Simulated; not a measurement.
**Single-point calculation of Rh**

- system: Rh (Fm-3m, 18 atoms in the cell)
- method: DFT PBE, scalar-relativistic, plane waves, PAW, no spin polarisation

The structure derives from an entry of the Crystallography Open Database. It belongs to a series of runs on one base structure; here: bulk in the cell of the (4 1 1) plane. Figures and captions count atoms from 1; the log counts them from 0 in places.

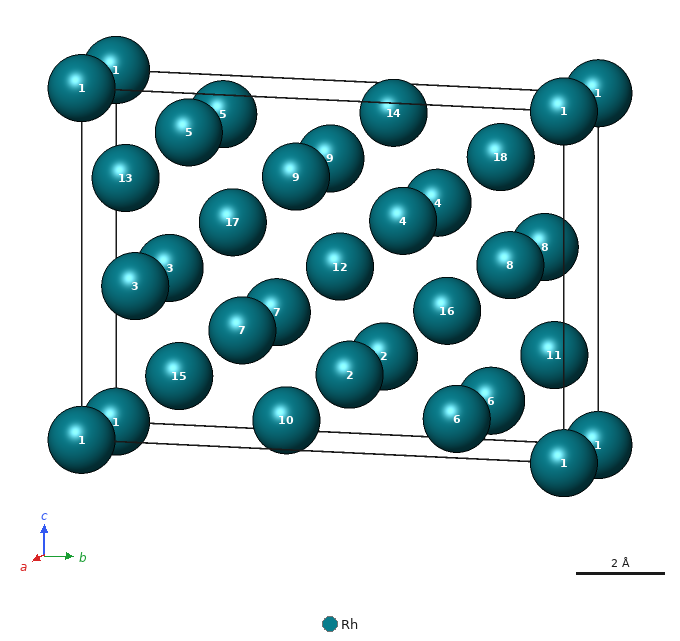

The structure as given in the input (spheres-only view of the cell of the calculation, seen at an oblique angle; atoms are numbered from 1 in the order of the input). An atom can appear more than once, as a periodic image.

### The input
```yaml
crystal:
  lattice:
    - [2.7082034564, 0.0, 0.0]
    - [0.0, 11.4899341732, 0.0]
    - [0.0, 0.0, 8.1246103692]
  atoms:
    - { symbol: Rh, position: [0.0, 0.0, 0.0] }
    - { symbol: Rh, position: [1.0, 0.5555555556, 0.2222222222] }
    - { symbol: Rh, position: [1.0, 0.1111111111, 0.4444444444] }
    - { symbol: Rh, position: [1.0, 0.6666666667, 0.6666666667] }
    - { symbol: Rh, position: [1.0, 0.2222222222, 0.8888888889] }
    - { symbol: Rh, position: [1.0, 0.7777777778, 0.1111111111] }
    - { symbol: Rh, position: [1.0, 0.3333333333, 0.3333333333] }
    - { symbol: Rh, position: [1.0, 0.8888888889, 0.5555555556] }
    - { symbol: Rh, position: [1.0, 0.4444444444, 0.7777777778] }
    - { symbol: Rh, position: [0.5, 0.3888888889, 0.0555555556] }
    - { symbol: Rh, position: [0.5, 0.9444444444, 0.2777777778] }
    - { symbol: Rh, position: [0.5, 0.5, 0.5] }
    - { symbol: Rh, position: [0.5, 0.0555555556, 0.7222222222] }
    - { symbol: Rh, position: [0.5, 0.6111111111, 0.9444444444] }
    - { symbol: Rh, position: [0.5, 0.1666666667, 0.1666666667] }
    - { symbol: Rh, position: [0.5, 0.7222222222, 0.3888888889] }
    - { symbol: Rh, position: [0.5, 0.2777777778, 0.6111111111] }
    - { symbol: Rh, position: [0.5, 0.8333333333, 0.8333333333] }
basis:
  ecutwfc: 420
kpoints:
  mp_grid: { grid: [12, 4, 4] }
hamiltonian:
  xc: pbe
scf:
  occupations: { method: gaussian, width: 0.1 }
output:
  forces: true
  stress: true
  eigenvalues: true
```

Run as:
```bash
dft run input.yaml --threads 4 --pin off --max-ram 11264MiB --backend cpu --events-out ev --progress --plain --runs-dir out
```

### Log
```
Engine: dft, x86_64-unknown-linux-gnu
Pseudopotentials: kind: paw
Pseudopotential: Rh, paw, valence charge 17, recommended cutoff 420 eV (normal), Rh.paw
Functional definition: PBE
  parameter kappa = 0.804
  parameter beta = 0.06672455060314922
  exchange = pbe_x(kappa = kappa, mu = beta*pi^2/3)
  correlation = pbe_c(beta = beta)
Crystal: 18 atoms, lattice volume = 252.814 Å³
Basis set: ecut = 420 eV, 4945 PW (Γ), exchange–correlation on 40×160×120 points (8 copies of the dense FFT grid, shifted against one another)
Bands: 184, of which v1, the nominal top of the filled ones, is band 153 counted from 1 (152 counted from 0)
Symmetry: 72 space group operations
Space group: Fm-3m (ITA 225), of the structure as read, at distance tolerance 6.3e-5 Å
k-points: 70 of 192
Non-local potential: Rh, projectors of the file, l = 0: 3, l = 1: 2, l = 2: 2, l = 3: 1
PAW form: soft (Blöchl's): semilocal exchange-correlation on the pseudo side does not see the compensation charge
PAW one-centre angular grid: Rh, 590 points (default); XC on 64 Gauss nodes
Initial density: superposition of atomic densities (neutral atoms: chi_scale 0, normalization atom), corrected by the library's trained network
Initial wavefunctions: pseudopotential atomic-orbital guess
Functional: x = pbe(κ = 0.804, μ = 0.2195149727645171), c = pbe(β = 0.06672455060314922)
SCF iter   1: F=—  HF=-115252.064261 eV  |F-HF|=—  |Δ(HF+E_count)|=         —  Δρ=2.75e-3  dr2=4.12e-3  ethr=1.77e-3  ⟨swp⟩=5.0  Hψ=38838  notcnv=0  defer=353
preconditioner: auto → Kerker (q_TF=auto, 2.817 Å⁻¹)  [metal: Δε(μ)=0.009 eV  Ē_g=6.210 eV  σ=0.100 eV  W_gap=0.05  n_scr=90 (ndim 8)  ℏωp=29.7 eV  f_vac=0.000  D(μ)=21.45/eV (n_scr^D=266)]
SCF iter   2: F=—  HF=-115252.077284 eV  |F-HF|=—  |Δ(HF+E_count)|=   1.30e-2  Δρ=1.52e-3  dr2=1.18e-3  ethr=1.35e-6  ⟨swp⟩=3.0  Hψ=28638  notcnv=0  defer=426
SCF iter   3: F=—  HF=-115252.078604 eV  |F-HF|=—  |Δ(HF+E_count)|=   1.32e-3  Δρ=2.67e-4  dr2=1.08e-4  ethr=3.85e-7  ⟨swp⟩=2.0  Hψ=17375  notcnv=0  defer=426
SCF iter   4: F=—  HF=-115252.078401 eV  |F-HF|=—  |Δ(HF+E_count)|=   2.03e-4  Δρ=8.13e-5  dr2=1.20e-5  ethr=3.54e-8  ⟨swp⟩=2.0  Hψ=16530  notcnv=0  defer=426
SCF iter   5: F=—  HF=-115252.077810 eV  |F-HF|=—  |Δ(HF+E_count)|=   5.91e-4  Δρ=1.57e-5  dr2=3.25e-7  ethr=3.94e-9  ⟨swp⟩=2.0  Hψ=17298  notcnv=0  defer=426
SCF iter   6: F=-115252.077810 eV  HF=-115252.077810 eV  |F-HF|=1.42e-8  |Δ(HF+E_count)|=   1.59e-7  Δρ=4.73e-6  dr2=3.04e-8  ethr=3.27e-11  ⟨swp⟩=8.5  Hψ=42501  notcnv=0
SCF 1 converged in 6 iterations: F = -115252.077810 eV  dr2 = 3.04e-8
  greatest PAW one-centre occupation: 1.000 electrons in one spin orbital (limit 2), on the Rh atom at site 17 (counted from 0), in its partial waves of l = 0
```

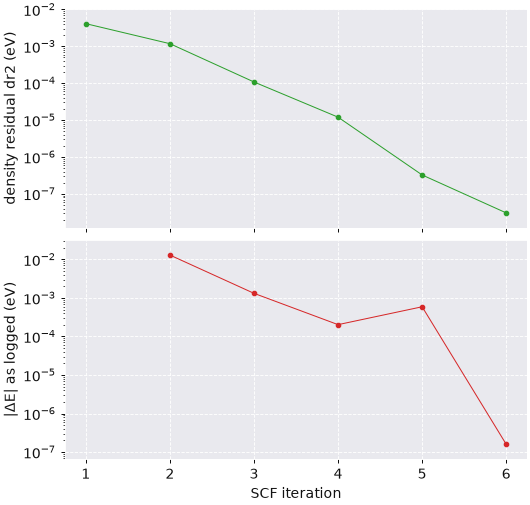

Convergence of the self-consistent field: density residual dr2 and size of the energy change against the SCF iteration. The residual falls at every step.

```
SCF converged after 6 iterations
Free energy (F): -115252.077810 eV
Harris-Foulkes:  -115252.077810 eV  (|F-HF|=1.42e-8)
Internal energy: -115251.970672 eV  (E = F + TS)
E sigma→0 (E₀):  -115252.024241 eV
Entropy (-TS):   -0.107138 eV (-5.952 meV/atom)
Fermi energy:    21.786661 eV
--- Per-component energies (eV) ---
  E_band       = -1696.125078
  E_kinetic    = 10310.102775
  E_local      = -28606.844463  (includes V_loc(G=0)·N_el)
  E_nonlocal   = 6380.990718
  E_hartree    = 10054.162007
  E_xc         = -3991.782225
  E_vxc        = -5010.988249  (∫ρ·V_xc dr)
  E_paw        = -64563.102579  (= ΣΔE_a)
  E_vpaw       = -4877.754204  (= ΣTr[D̂ρ^β])
  E_aug_tail   = 0.015918  (compensation charges beyond the density's cutoff)
  E_ewald      = -44835.512823
  E_smearing   = -0.107138  (= −TS)
  E_closure    = 0.000000  (closes the sum)
  Σ components = -115252.077810   (vs F -115252.077810, Δ=0.00e0)
--- Forces (eV/Å), atoms counted from 1 ---
  atom   1  Rh    -0.00000000     0.00000000     0.00000000
  atom   2  Rh     0.00000000     0.00000000     0.00000000
  atom   3  Rh     0.00000000     0.00000000    -0.00000000
  atom   4  Rh     0.00000000     0.00000000    -0.00000000
  atom   5  Rh     0.00000000    -0.00000000    -0.00000000
  atom   6  Rh     0.00000000     0.00000000    -0.00000000
  atom   7  Rh     0.00000000    -0.00000000     0.00000000
  atom   8  Rh     0.00000000     0.00000000    -0.00000000
  atom   9  Rh     0.00000000     0.00000000     0.00000000
  atom  10  Rh     0.00000000     0.00000000     0.00000000
  atom  11  Rh     0.00000000     0.00000000     0.00000000
  atom  12  Rh     0.00000000     0.00000000     0.00000000
  atom  13  Rh    -0.00000000     0.00000000     0.00000000
  atom  14  Rh    -0.00000000     0.00000000    -0.00000000
  atom  15  Rh     0.00000000    -0.00000000     0.00000000
  atom  16  Rh     0.00000000     0.00000000    -0.00000000
  atom  17  Rh     0.00000000     0.00000000     0.00000000
  atom  18  Rh     0.00000000     0.00000000    -0.00000000
  max |Σ_I F_I| component: 1.26e-25 eV/Å
--- Stress (GPa, compression-positive) ---
       -0.094620      -0.000000      -0.000000
       -0.000000       0.004570      -0.102394
       -0.000000      -0.102394      -0.079867
  P = ⅓ Tr σ = -0.0566 GPa (-0.566 kbar)
--- Band table (eV; the first three rows and the last of 70) ---
  k-point 0: bands = ["-57.0354", "-57.0022", "-57.0022", "-56.9742", "-56.9742", "-56.9583", "-56.9583", "-56.9519", "-56.9519", "-56.9427", "-56.9427", "-56.9244", "-56.9244", "-56.9240", "-56.9240", "-56.9035", "-56.9035", "-56.8987", "-25.1721", "-25.1412", "-25.1412", "-25.1346", "-25.1346", "-25.0892", "-25.0892", "-25.0878", "-25.0878", "-25.0441", "-25.0441", "-24.9469", "-24.9469", "-24.8757", "-24.8757", "-24.8549", "-24.8549", "-24.7815", "-24.7784", "-24.7505", "-24.7505", "-24.7439",
      "-24.7439", "-24.7342", "-24.7342", "-24.7258", "-24.7258", "-24.6793", "-24.6793", "-24.6790", "-24.6790", "-24.6739", "-24.6739", "-24.6650", "-24.6650", "-24.6437", "-24.6437", "-24.6330", "-24.6330", "-24.6259", "-24.6259", "-24.6102", "-24.6102", "-24.6022", "-24.6022", "-24.6003", "-24.6003", "-24.5795", "-24.5795", "-24.5536", "-24.5536", "-24.5311", "-24.5305", "-24.5278", "13.9782", "15.2656", "15.2656", "15.6620", "15.9872", "15.9872", "16.0232", "16.2193",
      "16.2193", "16.3319", "16.3319", "16.3744", "16.3744", "16.4882", "16.4882", "16.5719", "16.5719", "16.6004", "16.6004", "17.0175", "17.0175", "17.2216", "17.2216", "17.6360", "17.6360", "18.1510", "18.1510", "18.2120", "18.2120", "18.3696", "18.3696", "18.6678", "18.6678", "18.8015", "18.8031", "18.8032", "18.9804", "18.9804", "18.9809", "18.9809", "19.1492", "19.1492", "19.1961", "19.1961", "19.2044", "19.2044", "19.2559", "19.2559",
      "19.3835", "19.3835", "19.4023", "19.4023", "19.4682", "19.4682", "19.5570", "19.5570", "19.6560", "19.6560", "19.7015", "19.7015", "19.8533", "19.8533", "19.8620", "19.8620", "19.9630", "19.9630", "20.3463", "20.3463", "20.4889", "20.4889", "20.7732", "20.7732", "20.8185", "20.8192", "21.0066", "21.0066", "21.0772", "21.0772", "21.3716", "21.3716", "21.5135", "21.5135", "21.5542", "21.5542", "21.5557", "21.5557", "21.6687", "21.6687",
      "21.8255", "21.8255", "21.8665", "21.8665", "22.3008", "22.3659", "22.3659", "22.3859", "22.3859", "22.7320", "22.7340", "23.3456", "23.3456", "25.0225", "25.2691", "25.2691", "25.4842", "25.4842", "27.8967", "27.8967", "30.7386", "30.7386", "30.9166", "30.9166"]
  k-point 1: bands = ["-57.0308", "-56.9987", "-56.9983", "-56.9978", "-56.9741", "-56.9717", "-56.9502", "-56.9437", "-56.9437", "-56.9385", "-56.9336", "-56.9318", "-56.9273", "-56.9259", "-56.9138", "-56.9128", "-56.9028", "-56.9014", "-25.1777", "-25.1579", "-25.1527", "-25.1304", "-25.1292", "-25.1074", "-25.0893", "-25.0651", "-25.0626", "-25.0400", "-25.0246", "-24.9646", "-24.9340", "-24.9248", "-24.8790", "-24.8180", "-24.8086", "-24.8052", "-24.7765", "-24.7734", "-24.7732", "-24.7574",
      "-24.7496", "-24.7362", "-24.7300", "-24.7256", "-24.7253", "-24.7153", "-24.6936", "-24.6913", "-24.6790", "-24.6712", "-24.6532", "-24.6442", "-24.6405", "-24.6367", "-24.6318", "-24.6269", "-24.6244", "-24.6221", "-24.6161", "-24.6153", "-24.6116", "-24.6079", "-24.6002", "-24.5944", "-24.5835", "-24.5809", "-24.5679", "-24.5620", "-24.5565", "-24.5525", "-24.5389", "-24.5342", "14.1611", "15.3606", "15.4443", "15.4463", "15.7632", "15.9563", "15.9850", "15.9866",
      "16.1043", "16.1379", "16.2556", "16.2781", "16.3947", "16.4262", "16.4488", "16.6090", "16.7149", "16.7231", "16.9335", "17.0302", "17.0806", "17.1675", "17.3790", "17.7537", "17.7606", "18.0136", "18.1641", "18.2055", "18.3601", "18.3692", "18.4686", "18.5405", "18.6948", "18.7977", "18.8099", "18.8240", "18.8346", "18.8797", "18.8807", "18.8882", "18.8898", "18.9092", "19.0454", "19.1133", "19.1299", "19.1348", "19.1444", "19.1680",
      "19.1710", "19.2035", "19.2287", "19.2339", "19.3523", "19.3874", "19.4828", "19.5963", "19.7258", "19.7519", "19.7861", "19.8346", "20.0549", "20.1972", "20.2320", "20.2505", "20.2861", "20.3332", "20.3461", "20.6490", "20.7068", "20.7087", "20.7225", "20.8200", "20.8512", "20.8517", "20.9259", "20.9368", "20.9794", "21.0651", "21.1154", "21.1712", "21.2111", "21.2424", "21.4487", "21.5706", "21.7987", "21.9434", "21.9529", "22.0767",
      "22.1070", "22.1424", "22.2019", "22.2141", "22.2507", "22.3096", "22.3332", "22.4199", "22.4236", "22.4888", "22.5211", "22.5565", "23.6281", "24.1457", "24.5089", "25.0236", "25.2344", "25.6979", "27.0317", "29.5069", "30.1039", "30.2616", "30.3369", "31.2096"]
  k-point 2: bands = ["-57.0176", "-57.0176", "-56.9883", "-56.9883", "-56.9881", "-56.9881", "-56.9406", "-56.9406", "-56.9326", "-56.9326", "-56.9324", "-56.9324", "-56.9288", "-56.9288", "-56.9144", "-56.9144", "-56.9055", "-56.9055", "-25.1773", "-25.1773", "-25.1538", "-25.1538", "-25.0992", "-25.0992", "-25.0682", "-25.0682", "-25.0468", "-25.0468", "-25.0174", "-25.0174", "-24.9024", "-24.9024", "-24.8237", "-24.8237", "-24.8229", "-24.8229", "-24.8191", "-24.8191", "-24.7564", "-24.7564",
      "-24.7502", "-24.7502", "-24.7409", "-24.7409", "-24.7145", "-24.7145", "-24.7035", "-24.7035", "-24.6469", "-24.6469", "-24.6369", "-24.6369", "-24.6300", "-24.6300", "-24.6262", "-24.6262", "-24.6219", "-24.6219", "-24.6175", "-24.6175", "-24.6089", "-24.6089", "-24.5949", "-24.5949", "-24.5790", "-24.5790", "-24.5628", "-24.5628", "-24.5612", "-24.5612", "-24.5528", "-24.5528", "14.6824", "14.6824", "15.7439", "15.7439", "15.7570", "15.7570", "15.9318", "15.9318",
      "16.0416", "16.0416", "16.0569", "16.0569", "16.3414", "16.3414", "16.5556", "16.5556", "16.6242", "16.6242", "17.1854", "17.1854", "17.4359", "17.4359", "17.5032", "17.5032", "18.0150", "18.0150", "18.2204", "18.2204", "18.2811", "18.2811", "18.4032", "18.4032", "18.4307", "18.4307", "18.5748", "18.5748", "18.7878", "18.7878", "18.8422", "18.8422", "18.9518", "18.9518", "19.1315", "19.1315", "19.1357", "19.1357", "19.2042", "19.2042",
      "19.2128", "19.2128", "19.3327", "19.3327", "19.3504", "19.3504", "19.4158", "19.4158", "19.4961", "19.4961", "19.9509", "19.9509", "20.4119", "20.4119", "20.4223", "20.4223", "20.5160", "20.5160", "20.6181", "20.6181", "20.6774", "20.6774", "20.6904", "20.6904", "20.7256", "20.7256", "20.9585", "20.9585", "21.1473", "21.1473", "21.2259", "21.2259", "21.3811", "21.3811", "21.5331", "21.5331", "21.7777", "21.7777", "22.1329", "22.1329",
      "22.1692", "22.1692", "22.2435", "22.2435", "22.3055", "22.3055", "22.3239", "22.3239", "22.3421", "22.3421", "23.4944", "23.4944", "23.6360", "23.6360", "23.6593", "23.6593", "24.7659", "24.7659", "28.7383", "28.7383", "30.1288", "30.1288", "30.7775", "30.7775"]
  k-point 69: bands = ["-56.9315", "-56.9315", "-56.9315", "-56.9315", "-56.9241", "-56.9241", "-56.9241", "-56.9241", "-56.9125", "-56.9125", "-56.9125", "-56.9125", "-56.9026", "-56.9026", "-56.9026", "-56.9026", "-56.8984", "-56.8984", "-25.1496", "-25.1496", "-25.1496", "-25.1496", "-25.1413", "-25.1413", "-25.1413", "-25.1413", "-25.0988", "-25.0988", "-25.0988", "-25.0988", "-25.0818", "-25.0818", "-25.0818", "-25.0818", "-24.9794", "-24.9794", "-24.9763", "-24.9763", "-24.8299", "-24.8299",
      "-24.8299", "-24.8299", "-24.7919", "-24.7919", "-24.7919", "-24.7919", "-24.7880", "-24.7880", "-24.7709", "-24.7709", "-24.7709", "-24.7709", "-24.7684", "-24.7684", "-24.7684", "-24.7684", "-24.6988", "-24.6988", "-24.6988", "-24.6988", "-24.6898", "-24.6898", "-24.6898", "-24.6898", "-24.6789", "-24.6789", "-24.6789", "-24.6789", "-24.6302", "-24.6302", "-24.6302", "-24.6302", "15.8858", "15.8858", "15.8858", "15.8858", "16.2247", "16.2247", "16.2247", "16.2247",
      "16.2917", "16.2917", "16.2917", "16.2917", "16.8006", "16.8006", "16.8006", "16.8006", "16.8973", "16.8973", "16.8973", "16.8973", "16.9252", "16.9252", "17.6905", "17.6905", "17.6905", "17.6905", "17.8339", "17.8339", "17.8339", "17.8339", "18.0997", "18.0997", "18.1010", "18.1010", "18.4554", "18.4554", "18.4554", "18.4554", "18.8085", "18.8085", "18.8085", "18.8085", "18.9955", "18.9955", "18.9955", "18.9955", "19.1370", "19.1370",
      "19.1370", "19.1370", "20.0703", "20.0703", "20.0703", "20.0703", "20.1518", "20.1518", "20.1518", "20.1518", "20.1926", "20.1926", "20.1926", "20.1926", "20.6219", "20.6219", "21.6459", "21.6459", "21.6459", "21.6459", "21.9897", "21.9897", "21.9897", "21.9897", "22.0368", "22.0368", "22.0368", "22.0368", "22.0974", "22.0974", "22.0974", "22.0974", "22.2303", "22.2303", "22.2303", "22.2303", "22.5726", "22.5726", "22.5726", "22.5726",
      "22.7370", "22.7370", "24.2496", "24.2496", "24.2496", "24.2496", "25.0196", "25.0196", "25.0196", "25.0196", "25.3667", "25.3667", "25.3667", "25.3667", "27.3019", "27.3019", "27.3019", "27.3019", "30.4480", "30.4480", "30.4480", "30.4480", "31.2504", "31.2504"]
```

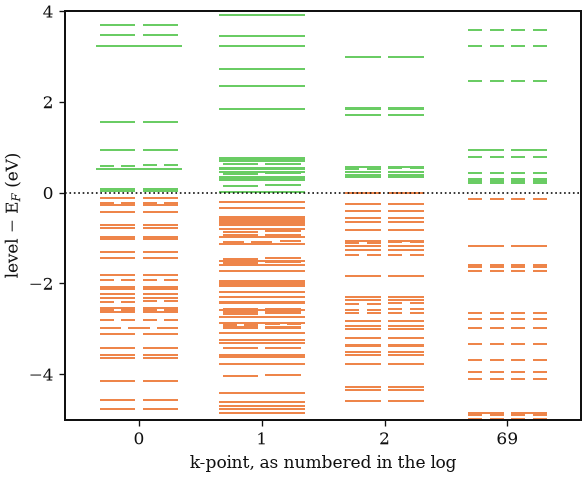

Kohn–Sham levels near the Fermi level (dotted) at the few k-points that the log prints; levels within 0.02 eV of each other stand side by side. The system is metallic on the full mesh.

### Results in brief

- outcome: converged
- space group (tolerance 0.01 Å): Fm-3m (225)
- electrons treated: 306
- free energy: −115252.0778 eV
- Fermi energy: 21.787 eV
- gap on the k-point mesh: none (metallic)
- pressure: −0.06 GPa
- largest force (length of the vector): under 0.001 eV/Å
- hardware: 4 threads of AMD EPYC (Zen 3), 32 GiB of memory available, shared host
- wall time: 30 s (CPU time 2 min)
- peak memory: 2.6 GiB
